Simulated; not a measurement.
Run report: Zn8S7Cl2, molecular dynamics (part 1 of 2)

Zn8S7Cl2 (Zn8S7 wurtzite off disc), computed with RKS revPBE/6-31G*.

The geometry comes from this level: r2SCAN-D4/def2-SVP.

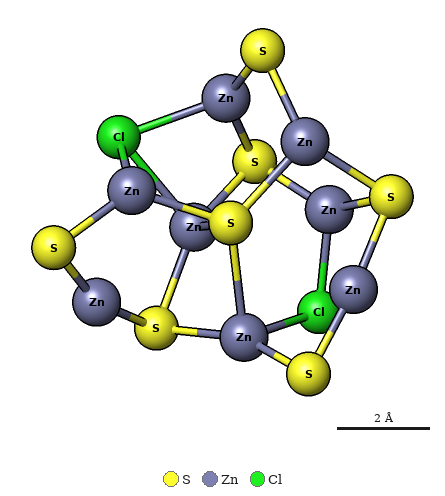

*The structure as given in the input (ball-and-stick view, seen on its broad side). Sticks mark near contacts.*

Bond lengths as drawn: Cl–Zn 2.29 to 2.62 Å and S–Zn 2.15 to 2.67 Å.

Summary

| quantity | value |
| --- | --- |
| outcome | finished |
| mean temperature over the second half | 467 K |
| trajectory | 15 steps, 7.5 fs |
| ensemble | nvt_langevin |
| temperature in the input | 500 K |
| time step | 0.5 fs |
| potential energy (last step) | −488148.8735 eV |
| SCF solution under orbital rotations (last step) | stable |
| largest force (length of the vector) (last step) | 0.823 eV/Å |
| dipole moment (last step) | 1.66 D |
| hardware | 2 CPU threads and a GPU, shared host |
| wall time | 56 s (CPU time 85 s) |
| peak memory | 1 GiB |

Remarks

So short a trajectory is not equilibrated. The logged temperature at the start can lie below the typed one, since it is counted over all degrees of freedom.

Input
```yaml
crystal:
  periodic: [false, false, false]
  atoms:
    - {symbol: S, position_ang: [-0.292967, -3.356834, -2.100846]}
    - {symbol: Zn, position_ang: [-0.503118, -2.860908, 0.021224]}
    - {symbol: Zn, position_ang: [0.926777, -1.530204, -1.936406]}
    - {symbol: S, position_ang: [-0.283690, 0.285036, -0.907792]}
    - {symbol: S, position_ang: [0.719635, -2.192175, 1.854796]}
    - {symbol: Zn, position_ang: [-0.553493, -0.294011, 1.467746]}
    - {symbol: Zn, position_ang: [-2.558487, -0.035287, -0.856430]}
    - {symbol: S, position_ang: [-4.104078, 1.541946, -0.670359]}
    - {symbol: S, position_ang: [-0.945746, 1.895937, 2.234284]}
    - {symbol: Zn, position_ang: [-2.662299, 2.059497, 0.842451]}
    - {symbol: S, position_ang: [3.092467, -0.814386, -1.488070]}
    - {symbol: Zn, position_ang: [2.228910, -0.998011, 0.637856]}
    - {symbol: Zn, position_ang: [2.550095, 1.376715, -1.237143]}
    - {symbol: S, position_ang: [1.831781, 3.402372, -0.967851]}
    - {symbol: Zn, position_ang: [0.646739, 2.309993, 0.561925]}
    - {symbol: Cl, position_ang: [-2.610580, -1.780145, 0.804256]}
    - {symbol: Cl, position_ang: [2.518055, 0.990456, 1.740359]}
basis:
  gaussian: {orbitals: "6-31G*", fitting: {mean_field: def2-universal-jkfit}}
hamiltonian: {xc: {name: revPBE}}
md: {timestep: 0.5 fs, n_steps: 15, ensemble: nvt_langevin, temperature: 500, initial_velocities: maxwell_boltzmann, friction: 0.01, seed: 870}
scf: {omitted_lower_state_checks: [starts]}
```

Launched with:
```bash
dft run in.yaml --threads 2 --pin off --events-out ev --progress --plain --max-ram 32768MiB --backend cuda --devices 0, --max-vram 18GiB
```

What the program printed
```
Functional definition: revPBE
  name "revPBE"
  cite "Zhang & Yang, Phys. Rev. Lett. 80, 890 (1998) doi:10.1103/PhysRevLett.80.890"
  cite "Perdew, Burke & Ernzerhof, Phys. Rev. Lett. 77, 3865 (1996) doi:10.1103/PhysRevLett.77.3865"
  parameter kappa = 1.245
  parameter beta = 0.06672455060314922
  exchange = pbe_x(kappa = kappa, mu = beta*pi^2/3)
  correlation = pbe_c(beta = beta)
these checks for a lower state are left out or cut short: starts
3264 factors; integrals over basis functions are off by at most 2.7e-1 eV
mean field evaluation 1: about -488117.1733 eV, gradient 1.5e2 eV
mean field evaluation 2: about -487934.1974 eV, gradient 3.2e2 eV
mean field evaluation 4: about -488148.4590 eV, gradient 1.4e1 eV
mean field evaluation 8: about -488148.9495 eV, gradient 5.2e-1 eV
mean field evaluation 16: about -488148.9604 eV, gradient 2.4e-4 eV
mean field -488148.96036542 eV, -17939.1434141797 hartree, gradient 4.9e-5 eV, S^2 0.000000; 0 other end points of the search recorded, 0 dependent functions left out
the calculation of the forces begins
reference -488148.96045304 eV, -17939.1434173999 hartree; 193, 193 occupied and 266, 266 virtual orbitals, 3264 factors
md step     0: t =     0.00 fs  T =   470.6 K  F+E_penalty+E_count = -488148.96036542 eV  E_kin = 1.034080 eV  (30 SCF iters)
these checks for a lower state are left out or cut short: starts, cluster_reference, orbital_swaps, neighbouring_geometries, increment
3264 factors; integrals over basis functions are off by at most 2.7e-1 eV
mean field -488148.95813092 eV, -17939.1433320633 hartree, gradient 1.2e-5 eV, S^2 0.000000; 0 other end points of the search recorded, 0 dependent functions left out
[... from here on the field's lines of each further geometry are left out, up to the last ...]
md step     1: t =     0.50 fs  T =   485.2 K  F+E_penalty+E_count = -488148.95813092 eV  E_kin = 1.066253 eV  (29 SCF iters)
md step     2: t =     1.00 fs  T =   478.0 K  F+E_penalty+E_count = -488148.95539789 eV  E_kin = 1.050275 eV  (28 SCF iters)
md step     3: t =     1.50 fs  T =   474.4 K  F+E_penalty+E_count = -488148.95217898 eV  E_kin = 1.042412 eV  (28 SCF iters)
md step     4: t =     2.00 fs  T =   490.9 K  F+E_penalty+E_count = -488148.94847053 eV  E_kin = 1.078650 eV  (28 SCF iters)
md step     5: t =     2.50 fs  T =   503.7 K  F+E_penalty+E_count = -488148.94414484 eV  E_kin = 1.106936 eV  (28 SCF iters)
md step     6: t =     3.00 fs  T =   497.5 K  F+E_penalty+E_count = -488148.93911543 eV  E_kin = 1.093316 eV  (28 SCF iters)
md step     7: t =     3.50 fs  T =   490.1 K  F+E_penalty+E_count = -488148.93358054 eV  E_kin = 1.077023 eV  (28 SCF iters)
md step     8: t =     4.00 fs  T =   490.4 K  F+E_penalty+E_count = -488148.92754402 eV  E_kin = 1.077640 eV  (28 SCF iters)
md step     9: t =     4.50 fs  T =   473.0 K  F+E_penalty+E_count = -488148.92102285 eV  E_kin = 1.039463 eV  (29 SCF iters)
md step    10: t =     5.00 fs  T =   484.1 K  F+E_penalty+E_count = -488148.91411240 eV  E_kin = 1.063718 eV  (29 SCF iters)
md step    11: t =     5.50 fs  T =   472.9 K  F+E_penalty+E_count = -488148.90672163 eV  E_kin = 1.039083 eV  (29 SCF iters)
md step    12: t =     6.00 fs  T =   456.7 K  F+E_penalty+E_count = -488148.89893633 eV  E_kin = 1.003515 eV  (29 SCF iters)
md step    13: t =     6.50 fs  T =   442.6 K  F+E_penalty+E_count = -488148.89084481 eV  E_kin = 0.972562 eV  (29 SCF iters)
md step    14: t =     7.00 fs  T =   454.1 K  F+E_penalty+E_count = -488148.88232287 eV  E_kin = 0.997773 eV  (29 SCF iters)
the calculation of the forces begins
reference -488148.87348764 eV, -17939.1402214804 hartree; 193, 193 occupied and 266, 266 virtual orbitals, 3264 factors
these checks for a lower state are left out or cut short: starts
3264 factors; integrals over basis functions are off by at most 2.7e-1 eV
mean field evaluation 96: about -488148.8636 eV, gradient 6.0e-2 eV
mean field -488148.87340025 eV, -17939.1402182687 hartree, gradient 1.3e-5 eV, S^2 0.000000; 0 other end points of the search recorded, 0 dependent functions left out
the calculation of the forces begins
reference -488148.87348764 eV, -17939.1402214803 hartree; 193, 193 occupied and 266, 266 virtual orbitals, 3264 factors
md step    15: t =     7.50 fs  T =   459.2 K  F+E_penalty+E_count = -488148.87340025 eV  E_kin = 1.009092 eV  (13 SCF iters)
```

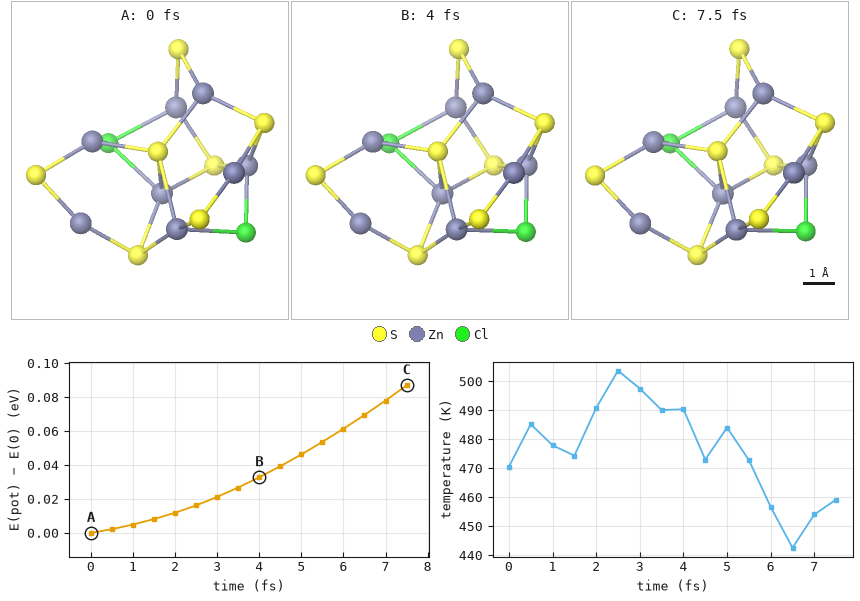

*Frames of the molecular dynamics (ball-and-stick, seen at a tilt) above the curves, on which the letters mark them.*

The trajectory kept here has 16 frames over 7.5 fs. The temperature starts at 471 K, ranges from 443 to 504 K and averages 467 K over the second half. The potential energy ends 0.087 eV above its first value. After an unweighted best fit of the last frame on the first, the root-mean-square displacement is 0.04 Å, and Cl16 has moved furthest (0.06 Å).

```
Total energy: -488148.87348764 eV, -17939.1402214803 hartree
Atom 0 at    -0.274557    -3.371407    -2.103565 Å, force     0.041247    -0.082761    -0.085379 eV/Å
Atom 1 at    -0.511050    -2.828518    -0.009140 Å, force     0.219968    -0.257543     0.038890 eV/Å
Atom 2 at     0.928639    -1.542000    -1.922134 Å, force     0.131580     0.059135    -0.061558 eV/Å
Atom 3 at    -0.285145     0.302447    -0.948358 Å, force    -0.048102    -0.021303    -0.032672 eV/Å
Atom 4 at     0.701089    -2.206250     1.857652 Å, force    -0.008056    -0.086372     0.090626 eV/Å
Atom 5 at    -0.523947    -0.300766     1.483611 Å, force     0.141782     0.310050    -0.002946 eV/Å
Atom 6 at    -2.525392    -0.046141    -0.818090 Å, force    -0.392325     0.679639    -0.242690 eV/Å
Atom 7 at    -4.135363     1.551357    -0.645117 Å, force     0.416953    -0.273677     0.072404 eV/Å
Atom 8 at    -0.946384     1.912843     2.215719 Å, force    -0.029451    -0.144288    -0.062015 eV/Å
Atom 9 at    -2.666232     2.088853     0.836301 Å, force    -0.174429     0.005515    -0.063260 eV/Å
Atom 10 at     3.113626    -0.811102    -1.512575 Å, force    -0.408893     0.013335     0.314461 eV/Å
Atom 11 at     2.197274    -1.034290     0.647495 Å, force     0.313180    -0.041819    -0.432281 eV/Å
Atom 12 at     2.546755     1.375568    -1.246216 Å, force     0.049428    -0.067744    -0.141436 eV/Å
Atom 13 at     1.810246     3.386106    -0.972760 Å, force    -0.031057     0.111262     0.038460 eV/Å
Atom 14 at     0.635819     2.322625     0.578440 Å, force     0.096726     0.076024    -0.196743 eV/Å
Atom 15 at    -2.550832    -1.764357     0.800874 Å, force    -0.654629    -0.406321     0.289199 eV/Å
Atom 16 at     2.514325     0.954969     1.710905 Å, force     0.336079     0.126869     0.476940 eV/Å
Dipole moment:    -0.029176    -0.130918     0.317869 e Å
Checks for a lower state left out: starts
```

Trajectory as extended XYZ (Å, eV, eV/Å), 13 of the 16 frames kept, from step=0 to step=15
```
17
Properties=species:S:1:pos:R:3:forces:R:3 step=0 time_fs=0.0 energy=-488148.96037 temperature=470.6
S    -0.2930   -3.3568   -2.1008    0.0588  -0.0178   0.0027
Zn   -0.5031   -2.8609    0.0212    0.1500  -0.1339  -0.0519
Zn    0.9268   -1.5302   -1.9364   -0.0213  -0.0731   0.0219
S    -0.2837    0.2850   -0.9078   -0.1980   0.0533  -0.1948
S     0.7196   -2.1922    1.8548   -0.0379   0.0593   0.0101
Zn   -0.5535   -0.2940    1.4677    0.1979   0.0397   0.0831
Zn   -2.5585   -0.0353   -0.8564    0.0589   0.2470  -0.0901
S    -4.1041    1.5419   -0.6704    0.0323   0.0205   0.0309
S    -0.9457    1.8959    2.2343   -0.0532  -0.0328  -0.1926
Zn   -2.6623    2.0595    0.8425   -0.0541   0.0295   0.0291
S     3.0925   -0.8144   -1.4881   -0.1475   0.0752   0.0462
Zn    2.2289   -0.9980    0.6379    0.0469  -0.1337  -0.0493
Zn    2.5501    1.3767   -1.2371    0.0268   0.0665  -0.1292
S     1.8318    3.4024   -0.9679   -0.0320  -0.0319   0.0258
Zn    0.6467    2.3100    0.5619   -0.0059   0.0736  -0.0732
Cl   -2.6106   -1.7801    0.8043   -0.3482  -0.2747   0.1357
Cl    2.5181    0.9905    1.7404    0.3263   0.0331   0.3957
17
Properties=species:S:1:pos:R:3:forces:R:3 step=1 time_fs=0.5 energy=-488148.95813 temperature=485.2
S    -0.2926   -3.3586   -2.1010    0.0623  -0.0127  -0.0004
Zn   -0.5039   -2.8590    0.0193    0.1541  -0.1425  -0.0488
Zn    0.9268   -1.5311   -1.9360   -0.0156  -0.0705   0.0181
S    -0.2835    0.2864   -0.9103   -0.1915   0.0459  -0.1841
S     0.7185   -2.1932    1.8545   -0.0396   0.0499   0.0190
Zn   -0.5517   -0.2941    1.4689    0.1959   0.0538   0.0756
Zn   -2.5564   -0.0361   -0.8539    0.0344   0.2741  -0.0996
S    -4.1054    1.5421   -0.6692    0.0561   0.0042   0.0361
S    -0.9455    1.8975    2.2328   -0.0509  -0.0397  -0.1806
Zn   -2.6623    2.0617    0.8423   -0.0653   0.0268   0.0183
S     3.0935   -0.8139   -1.4893   -0.1652   0.0705   0.0636
Zn    2.2264   -1.0005    0.6386    0.0668  -0.1295  -0.0806
Zn    2.5495    1.3770   -1.2376    0.0283   0.0569  -0.1303
S     1.8302    3.4018   -0.9682   -0.0322  -0.0239   0.0282
Zn    0.6459    2.3110    0.5630    0.0023   0.0750  -0.0832
Cl   -2.6065   -1.7787    0.8046   -0.3674  -0.2830   0.1449
Cl    2.5177    0.9873    1.7382    0.3276   0.0448   0.4037
17
Properties=species:S:1:pos:R:3:forces:R:3 step=2 time_fs=1.0 energy=-488148.95540 temperature=478.0
S    -0.2920   -3.3602   -2.1010    0.0635  -0.0125  -0.0067
Zn   -0.5045   -2.8571    0.0174    0.1579  -0.1501  -0.0431
Zn    0.9267   -1.5320   -1.9356   -0.0058  -0.0642   0.0149
S    -0.2834    0.2875   -0.9127   -0.1834   0.0393  -0.1737
S     0.7172   -2.1941    1.8542   -0.0401   0.0391   0.0281
Zn   -0.5499   -0.2942    1.4700    0.1928   0.0696   0.0682
Zn   -2.5544   -0.0371   -0.8513    0.0088   0.3018  -0.1087
S    -4.1067    1.5425   -0.6678    0.0781  -0.0131   0.0390
S    -0.9452    1.8991    2.2312   -0.0496  -0.0469  -0.1681
Zn   -2.6625    2.0640    0.8421   -0.0740   0.0243   0.0098
S     3.0949   -0.8136   -1.4908   -0.1862   0.0670   0.0827
Zn    2.2240   -1.0029    0.6395    0.0871  -0.1258  -0.1136
Zn    2.5491    1.3773   -1.2382    0.0302   0.0454  -0.1315
S     1.8286    3.4011   -0.9684   -0.0320  -0.0148   0.0297
Zn    0.6451    2.3119    0.5641    0.0103   0.0761  -0.0932
Cl   -2.6025   -1.7773    0.8049   -0.3867  -0.2917   0.1543
Cl    2.5173    0.9842    1.7361    0.3292   0.0565   0.4120
```

Hardware used: one NVIDIA H100 GPU, with 2 threads of AMD EPYC 7R13. The machine and GPU were shared, and the program was a development build.
